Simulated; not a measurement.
**Run report: C$_{2}$H$_{6}$O$_{3}$S, frequency calculation**

The run: frequency calculation of C$_{2}$H$_{6}$O$_{3}$S, SMILES COC(O)(O)S. Method and program: RKS PBE0-D4/def2-TZVP.

The geometry comes from this level: PBE0-D4/def2-TZVP. Figures and captions count atoms from 1; the log counts them from 0 in places.

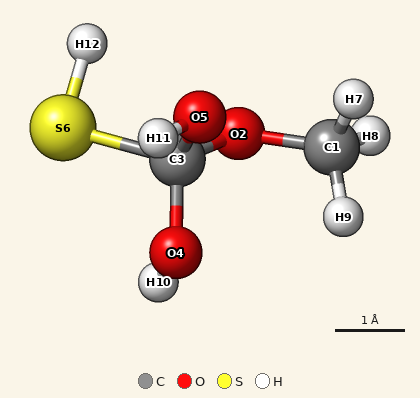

Figure 1. The input geometry (ball-and-stick view, seen at a tilt; atoms are numbered from 1 in the order of the input).

## The input
```yaml
crystal:
  periodic: [false, false, false]
  atoms:
    - {symbol: C, position_ang: [-0.600899, -1.393292, 0.730034]}
    - {symbol: O, position_ang: [-0.091518, -0.071682, 0.874912]}
    - {symbol: C, position_ang: [0.268448, 0.537963, -0.299447]}
    - {symbol: O, position_ang: [1.360000, -0.062891, -0.924706]}
    - {symbol: O, position_ang: [-0.786453, 0.484383, -1.176723]}
    - {symbol: S, position_ang: [0.780399, 2.261557, 0.119597]}
    - {symbol: H, position_ang: [-1.590001, -1.383466, 0.269529]}
    - {symbol: H, position_ang: [-0.666250, -1.795970, 1.739273]}
    - {symbol: H, position_ang: [0.073309, -2.009945, 0.131111]}
    - {symbol: H, position_ang: [2.110572, -0.002451, -0.323457]}
    - {symbol: H, position_ang: [-0.500008, 0.873631, -2.008942]}
    - {symbol: H, position_ang: [-0.280696, 2.506964, 0.902716]}
basis:
  gaussian: {orbitals: def2-TZVP}
hamiltonian: {xc: pbe0, dispersion: d4}
phonons: {temperatures: {t_min: 298.15, t_max: 900, t_step: 200}}
```

Hardware: 4 threads of Intel Xeon @ 2.80GHz, 23 GiB of memory available, shared host.

Command:
```bash
dft run in.yaml --threads 4 --pin off --events-out ev --progress --plain --max-ram 10444MiB
```

## Log
```
Functional definition: PBE0
  name "PBE0"
  cite "Adamo & Barone, J. Chem. Phys. 110, 6158 (1999) doi:10.1063/1.478522"
  cite "Perdew, Burke & Ernzerhof, Phys. Rev. Lett. 77, 3865 (1996) doi:10.1103/PhysRevLett.77.3865"
  parent pbe
  parameter a = 0.25
  parameter kappa = 0.804
  parameter beta = 0.06672455060314922
  exchange = (1 - a)*pbe_x(kappa = kappa, mu = beta*pi^2/3) + a*exact_x
  correlation = pbe_c(beta = beta)
1348 factors; their error is unknown
mean field evaluation 1: about -19131.1129 eV, gradient 6.9e1 eV
mean field evaluation 2: about -19124.5729 eV, gradient 9.2e1 eV
mean field evaluation 4: about -19138.9979 eV, gradient 2.7e0 eV
mean field evaluation 8: about -19139.0121 eV, gradient 5.9e-2 eV
mean field evaluation 16: about -19139.0399 eV, gradient 3.9e-4 eV
mean field -19139.03993660 eV, -703.3467447627 hartree, gradient 1.9e-5 eV, S^2 0.000000; 0 other end points of the search recorded, 0 dependent functions left out
the calculation of the forces begins
reference -19139.03996536 eV, -703.3467458197 hartree; 29, 29 occupied and 199, 199 virtual orbitals, 1348 factors
these checks for a lower state are left out or cut short: stability, starts, cluster_reference, orbital_swaps, neighbouring_geometries, increment
1348 factors; their error is unknown
mean field -19139.03974811 eV, -703.3467378359 hartree, gradient 2.9e-6 eV, S^2 0.000000; 0 other end points of the search recorded, 0 dependent functions left out
[... from here on the field's lines of each further geometry are left out, up to the last ...]
the calculation of the forces begins
reference -19139.03993899 eV, -703.3467448505 hartree; 29, 29 occupied and 199, 199 virtual orbitals, 1348 factors
these checks for a lower state are left out or cut short: stability, starts, cluster_reference, orbital_swaps, neighbouring_geometries, increment
1348 factors; their error is unknown
mean field -19139.03990441 eV, -703.3467435797 hartree, gradient 2.9e-6 eV, S^2 0.000000; 0 other end points of the search recorded, 0 dependent functions left out
the calculation of the forces begins
reference -19139.03993317 eV, -703.3467446367 hartree; 29, 29 occupied and 199, 199 virtual orbitals, 1348 factors
Total energy: -19139.25859587 eV, -703.3547803428 hartree
Atom 0 at    -0.600899    -1.393292     0.730034 Å, force    -0.001969    -0.000619    -0.000198 eV/Å
Atom 1 at    -0.091518    -0.071682     0.874912 Å, force    -0.001279    -0.000879     0.002474 eV/Å
Atom 2 at     0.268448     0.537963    -0.299447 Å, force     0.003514     0.000832    -0.001536 eV/Å
Atom 3 at     1.360000    -0.062891    -0.924706 Å, force     0.001162    -0.001714    -0.000863 eV/Å
Atom 4 at    -0.786453     0.484383    -1.176723 Å, force    -0.000457     0.000550    -0.001005 eV/Å
Atom 5 at     0.780399     2.261557     0.119597 Å, force    -0.003034    -0.001245     0.001213 eV/Å
Atom 6 at    -1.590001    -1.383466     0.269529 Å, force     0.001440     0.000576     0.000768 eV/Å
Atom 7 at    -0.666250    -1.795970     1.739273 Å, force     0.000319    -0.000069    -0.000444 eV/Å
Atom 8 at     0.073309    -2.009945     0.131111 Å, force    -0.000131     0.001079     0.000108 eV/Å
Atom 9 at     2.110572    -0.002451    -0.323457 Å, force    -0.000995     0.000939    -0.001024 eV/Å
Atom 10 at    -0.500008     0.873631    -2.008942 Å, force     0.000460    -0.000591     0.000593 eV/Å
Atom 11 at    -0.280696     2.506964     0.902716 Å, force     0.000971     0.001141    -0.000085 eV/Å
Dipole moment:     0.025096    -0.176508    -0.004448 e Å
Vibrations: 106.32 170.59 197.56 254.48 272.78 324.77 387.94 410.49 436.35 539.82 551.39 798.15 854.03 980.04 1054.60 1104.90 1129.12 1175.01 1217.37 1327.17 1364.94 1471.12 1483.15 1504.53 2726.17 3056.74 3133.63 3163.95 3836.74 3857.68 cm⁻¹, zero-point energy 2.410968 eV
```

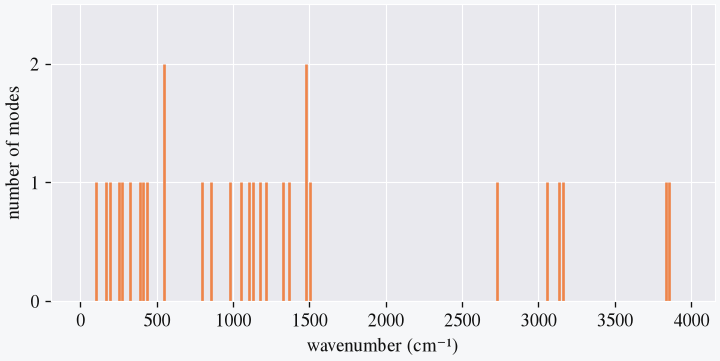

Figure 2. Harmonic vibrational wavenumbers from the force constants; neighbouring modes closer than 17 cm⁻¹ are counted in one stick. 30 modes from 106 to 3858 cm⁻¹, none imaginary.

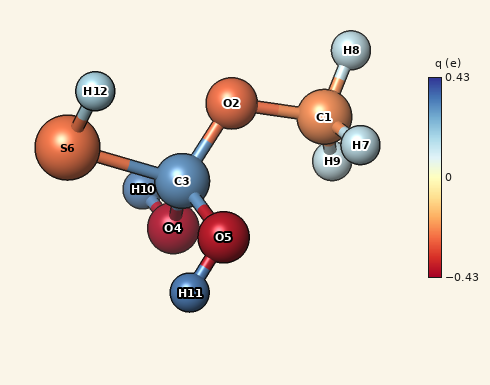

Figure 3. Mulliken charges, as the colour of each atom (ball-and-stick view, seen at a tilt; atoms are numbered from 1 in the order of the input; Mulliken charges depend strongly on the basis). By element: C −0.22 to +0.30, O −0.41 to −0.26, S −0.25 and H +0.13 to +0.33 e.

## Key numbers

| quantity | value |
| --- | --- |
| outcome | converged |
| total energy | −19139.2586 eV |
| mean-field energy | −19139.0400 eV |
| dispersion energy | −0.2186 eV |
| largest force (length of the vector) | 0.004 eV/Å |
| dipole moment | 0.86 D |
| wall time | 5.1 min (CPU time 17 min) |
| peak memory | 0.74 GiB |
